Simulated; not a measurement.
# How CuI refracts light

Marshite (CuI), cubic, space group F4̄3m (No. 216), a = 6.063 Å. The response was computed with PBE, for independent particles, on a mesh of 6 × 6 × 6 k-points, with Gaussian lines of 0.25 eV full width. The curves follow from the dielectric function.

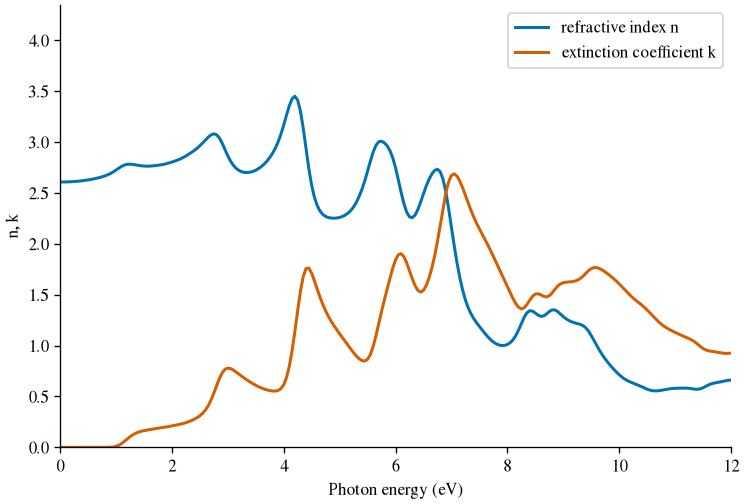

n is largest at 4.2 eV, with 3.45. k, which sets how fast the wave dies away, is largest at 7.0 eV (2.69).

Weak waves in the curves can still stem from the k-mesh. Excitons are missing, so measured absorption is stronger near its onset. Local fields are left out too. Two errors of the gap work against each other: PBE as a rule makes it too small, and leaving out spin–orbit coupling, which is sizeable for I, as a rule makes it too large.

The run (SCF and optical response, PBE, CuI, 2 atoms, k-mesh 6×6×6, cutoff 420 eV, dense mesh 6×6×6) took 7.8 s on 4 threads of Arm Neoverse V1, shared host.
